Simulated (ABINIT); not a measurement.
# Run report: Ta2C, efg calculation (part 1 of 2)

Ta2C (3 atoms in the cell), computed with Kohn-Sham DFT of a periodic cell, HCTH407, JTH PAW PBE v2.0, spin-polarised (ABINIT 10.8.3).

The structure derives from an entry of the Crystallography Open Database.

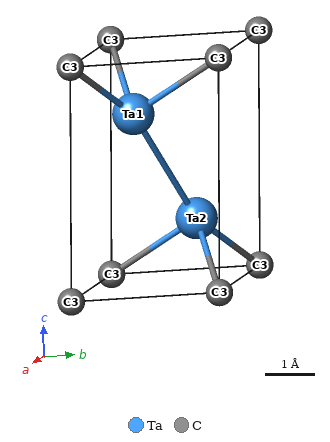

*The input geometry (ball-and-stick view of the cell of the calculation, seen slightly off an axis; atoms are numbered from 1 in the order of the input).*

Near neighbours in the crystal (not all of them lie inside the picture): Ta has 3 C at 2.15 to 2.20 Å and 12 Ta at 2.99 to 3.14 Å; C has 6 Ta at 2.15 to 2.20 Å.

**Input file**
```
# Pseudopotentials
pp_dirpath "./"
pseudos "Ta.GGA_PBE-JTH.xml, C.GGA_PBE-JTH.xml"

# Structure
acell 3*1.0
rprim
     5.8742136584    -0.0278545631     0.0496166491
    -2.9612291832     5.1351379916     0.0137194117
     0.0790188979     0.0708515016     9.2711853400
ntypat 2
znucl 73 6
natom 3
typat 1 1 2
xred
     0.6666666667     0.3333333333     0.7479900000
     0.3333333333     0.6666666667     0.2520100000
     0.0000000000     0.0000000000     0.0000000000
chkprim 0
chksymtnons 0
tolsym 1.0e-6

# Plane-wave basis
ecut 20.0
pawecutdg 40.0

# k points
kptopt 1
ngkpt 7 7 4
nshiftk 1
shiftk 0.0 0.0 0.0

# Exchange and correlation
ixc 27

# Bands and occupations
nband 19
occopt 1

# Spin
nsppol 2
spinat
     0.0000000000     0.0000000000     0.2000000000
     0.0000000000     0.0000000000    -0.4200000000
     0.0000000000     0.0000000000     0.0000000000
spinmagntarget 0.0

# SCF cycle
nstep 100
tolvrs 1.0e-9
diemac 6.0

# Output
iomode 3
prtwf 0
prtden 0
prteig 0
prtebands 0
enunit 1

# Electric field gradients
nucefg 2
quadmom 2*1.0
nucfc 1
```

Run as:
```bash
abinit run.abi > log 2>&1
```

**Log**
```
.Version 10.8.3 of ABINIT
 Symmetries : space group P1 (#  1); Bravais aP (primitive triclinic)
================================================================================
 Values of the parameters that define the memory need of the present run
     intxc =       0    ionmov =       0      iscf =       7    lmnmax =      18
     lnmax =       6     mgfft =      40  mpssoang =       3    mqgrid =    3001
     natom =       3  nloc_mem =       2    nspden =       2   nspinor =       1
    nsppol =       2      nsym =       1    n1xccc =       1    ntypat =       2
    occopt =       1   xclevel =       2
       mpw =        1210          nfft =       23040          nkpt =          99
 PAW method is used; the additional fine FFT grid is defined by:
   mgfftf=        54    nfftf =     69984
================================================================================
================================================================================

--------------------------------------------------------------------------------
------------- Echo of variables that govern the present computation ------------
--------------------------------------------------------------------------------
 -outvars: echo values of preprocessed input variables --------
            acell      1.0000000000E+00  1.0000000000E+00  1.0000000000E+00 Bohr
              amu      1.80947900E+02  1.20110000E+01
          chkprim           0
      chksymtnons           0
           diemac      6.00000000E+00
             ecut      2.00000000E+01 Hartree
           enunit           1
             iscf           7
                       outvar_i_n : Printing only first  50 k-points.
              ixc          27
                       outvar_i_n : Printing only first  50 k-points.
         kptrlatt        7    0    0      0    7    0      0    0    4
          kptrlen      3.70871712E+01
            natom           3
            nband          19
            ngfft          24      24      40
          ngfftdg          36      36      54
             nkpt          99
           nspden           2
           nsppol           2
            nstep         100
             nsym           1
           ntypat           2
           nucefg           2
            nucfc           1
        pawecutdg      4.00000000E+01 Hartree
         pawxcdev           0
           prtden           0
        prtebands           0
           prteig           0
            prtwf           0
          quadmom      1.00000000E+00  1.00000000E+00
            rprim      5.8742136584E+00 -2.7854563100E-02  4.9616649100E-02
                      -2.9612291832E+00  5.1351379916E+00  1.3719411700E-02
                       7.9018897900E-02  7.0851501600E-02  9.2711853400E+00
          spgroup           1
           spinat      0.0000000000E+00  0.0000000000E+00  2.0000000000E-01
                       0.0000000000E+00  0.0000000000E+00 -4.2000000000E-01
                       0.0000000000E+00  0.0000000000E+00  0.0000000000E+00
   spinmagntarget      0.00000000E+00
           tolsym      1.00000000E-06
           tolvrs      1.00000000E-09
            typat      1  1  2
           useylm           1
                       outvars : Printing only first  50 k-points.
           xangst      1.5812722009E+00  9.2401705501E-01  3.6896377365E+00
                       2.0277979859E-03  1.8161339431E+00  1.2499782602E+00
                       0.0000000000E+00  0.0000000000E+00  0.0000000000E+00
            xcart      2.9881713903E+00  1.7461391696E+00  6.9724048258E+00
                       3.8319828319E-03  3.4319957605E+00  2.3621165750E+00
                       0.0000000000E+00  0.0000000000E+00  0.0000000000E+00
             xred      6.6666666670E-01  3.3333333330E-01  7.4799000000E-01
                       3.3333333330E-01  6.6666666670E-01  2.5201000000E-01
                       0.0000000000E+00  0.0000000000E+00  0.0000000000E+00
            znucl       73.00000    6.00000

================================================================================

 chkinp: Checking input parameters for consistency.
 This is a calculation with spin-up and spin-down wavefunctions,         ... nsppol=  2
 in which the target spin-polarization is zero.                  ... spinmagntarget=   0.00
 Tip ... It might be possible that the ground state is either non-spin-polarized, or antiferromagnetic.
 In the former case, it is advantageous to use nsppol=1 and nspden=1,
 while in the latter  case, it is advantageous to use nsppol=1 and nspden=2.

================================================================================
== DATASET  1 ==================================================================

--- !DatasetInfo
iteration_state: {dtset: 1, }
dimensions: {natom: 3, nkpt: 99, mband: 19, nsppol: 2, nspinor: 1, nspden: 2, mpw: 1210, }
cutoff_energies: {ecut:  20.0, pawecutdg:  40.0, }
electrons: {nelect:   3.00000000E+01, charge:   0.00000000E+00, occopt:   1.00000000E+00, tsmear:   1.00000000E-02, }
meta: {optdriver: 0, ionmov: 0, optcell: 0, iscf: 7, paral_kgb: 0, }
...

 Exchange-correlation functional for the present dataset will be:
  GGA: HCTH407 functional - ixc=27
  A.D. Boese, and N.C. Handy, JCP 114, 5497 (2001)

 Real(R)+Recip(G) space primitive vectors, cartesian coordinates (Bohr,Bohr^-1):
 R(1)=  5.8742137 -0.0278546  0.0496166  G(1)=  0.1707210  0.0984539 -0.0022075
 R(2)= -2.9612292  5.1351380  0.0137194  G(2)=  0.0009387  0.1952820 -0.0015004
 R(3)=  0.0790189  0.0708515  9.2711853  G(3)= -0.0009150 -0.0008159  0.1078751
 Unit cell volume ucvol=  2.7886335E+02 bohr^3
 Angles (23,13,12)=  8.97320469E+01  8.90298536E+01  1.20239441E+02 degrees

 Coarse grid specifications (used for wave-functions):

 getcut: wavevector=  0.0000  0.0000  0.0000  ngfft=  24  24  40
         ecut(hartree)=     20.000   => boxcut(ratio)=   2.01114

 Fine grid specifications (used for densities):

 getcut: wavevector=  0.0000  0.0000  0.0000  ngfft=  36  36  54
         ecut(hartree)=     40.000   => boxcut(ratio)=   2.04620

--- Pseudopotential description ------------------------------------------------
- pspini: atom type   1  psp file is ./Ta.GGA_PBE-JTH.xml
 Pseudopotential format is: paw10
 basis_size (lnmax)=  6 (lmn_size= 18), orbitals=   0   0   1   1   2   2
 Spheres core radius: rc_sph= 2.41973345
 Shapefunction is SIN type: shapef(r)=[sin(pi*r/rshp)/(pi*r/rshp)]**2
 Radius for shape functions =  2.11065461
 Compensation charge density is not taken into account in XC energy/potential

- pspini: atom type   2  psp file is ./C.GGA_PBE-JTH.xml
 Pseudopotential format is: paw10
 basis_size (lnmax)=  4 (lmn_size=  8), orbitals=   0   0   1   1
 Spheres core radius: rc_sph= 1.50736703
 Shapefunction is SIN type: shapef(r)=[sin(pi*r/rshp)/(pi*r/rshp)]**2
 Radius for shape functions =  1.30052589
 Compensation charge density is not taken into account in XC energy/potential

   4.74577619E+03                                ecore*ucvol(ha*bohr**3)
--------------------------------------------------------------------------------

================================================================================

--- !BeginCycle
iteration_state: {dtset: 1, }
solver: {iscf: 7, nstep: 100, nline: 4, wfoptalg: 10, }
tolerances: {tolvrs: 1.00E-09, }
...

     iter   Etot(hartree)      deltaE(h)  residm     vres2   difmagsph maxmagsph
 ETOT  1  -121.31866461268    -1.213E+02 1.022E+01 7.384E+02 5.305E-02 5.305E-02
 ETOT  2  -124.50214786408    -3.183E+00 1.034E-01 1.942E+03 1.855E-02 3.450E-02
 ETOT  3  -124.55162211564    -4.947E-02 3.512E-02 8.299E+02 3.083E-04 3.472E-02
 ETOT  4  -124.58455908124    -3.294E-02 1.425E-02 8.965E+01 9.435E-03 2.529E-02
 ETOT  5  -124.58901447453    -4.455E-03 7.450E-03 7.180E+00 7.273E-03 1.802E-02
 ETOT  6  -124.58927387863    -2.594E-04 4.315E-03 9.370E-01 3.561E-03 1.446E-02
 ETOT  7  -124.58928140234    -7.524E-06 2.797E-03 6.546E-01 3.525E-03 1.093E-02
 ETOT  8  -124.58929658580    -1.518E-05 1.894E-03 1.423E-01 2.132E-03 8.798E-03
 ETOT  9  -124.58930172542    -5.140E-06 1.996E-03 2.452E-02 2.593E-03 6.206E-03
 ETOT 10  -124.58930290037    -1.175E-06 1.474E-03 1.198E-02 2.052E-03 4.154E-03
 ETOT 11  -124.58930338881    -4.884E-07 1.670E-03 4.284E-03 1.233E-03 2.920E-03
 ETOT 12  -124.58930367774    -2.889E-07 1.254E-03 2.399E-03 1.383E-03 1.537E-03
 ETOT 13  -124.58930378316    -1.054E-07 1.011E-03 1.186E-03 1.035E-03 5.119E-04
 ETOT 14  -124.58930382699    -4.383E-08 8.265E-04 2.458E-04 3.173E-04 1.986E-04
 ETOT 15  -124.58930383237    -5.380E-09 8.554E-04 2.722E-05 2.919E-05 1.694E-04
 ETOT 16  -124.58930383328    -9.089E-10 4.486E-04 9.764E-06 7.423E-05 9.522E-05
 ETOT 17  -124.58930383366    -3.774E-10 6.012E-04 6.982E-06 9.142E-05 4.988E-06
 ETOT 18  -124.58930383374    -8.070E-11 3.199E-04 1.113E-06 9.512E-06 9.526E-06
 ETOT 19  -124.58930383374    -2.103E-12 3.841E-04 1.916E-07 3.141E-06 1.143E-05
 ETOT 20  -124.58930383375    -7.972E-12 2.626E-04 6.903E-08 8.614E-06 2.818E-06
 ETOT 21  -124.58930383375    -6.963E-13 2.901E-04 1.124E-08 6.462E-07 2.172E-06
 ETOT 22  -124.58930383375    -9.805E-13 1.900E-04 4.138E-09 9.366E-07 1.235E-06
 ETOT 23  -124.58930383375     2.842E-13 1.970E-04 1.308E-09 5.709E-07 6.644E-07
 ETOT 24  -124.58930383375    -3.695E-13 1.350E-04 3.777E-10 4.407E-07 2.401E-07

 At SCF step   24       vres2   =  3.78E-10 < tolvrs=  1.00E-09 =>converged.

 Cartesian components of stress tensor (hartree/bohr^3)
  sigma(1 1)=  2.46401938E-04  sigma(3 2)=  9.58851515E-05
  sigma(2 2)=  3.35262207E-04  sigma(3 1)=  1.15536103E-04
  sigma(3 3)=  5.06705881E-05  sigma(2 1)= -5.57089730E-05
```
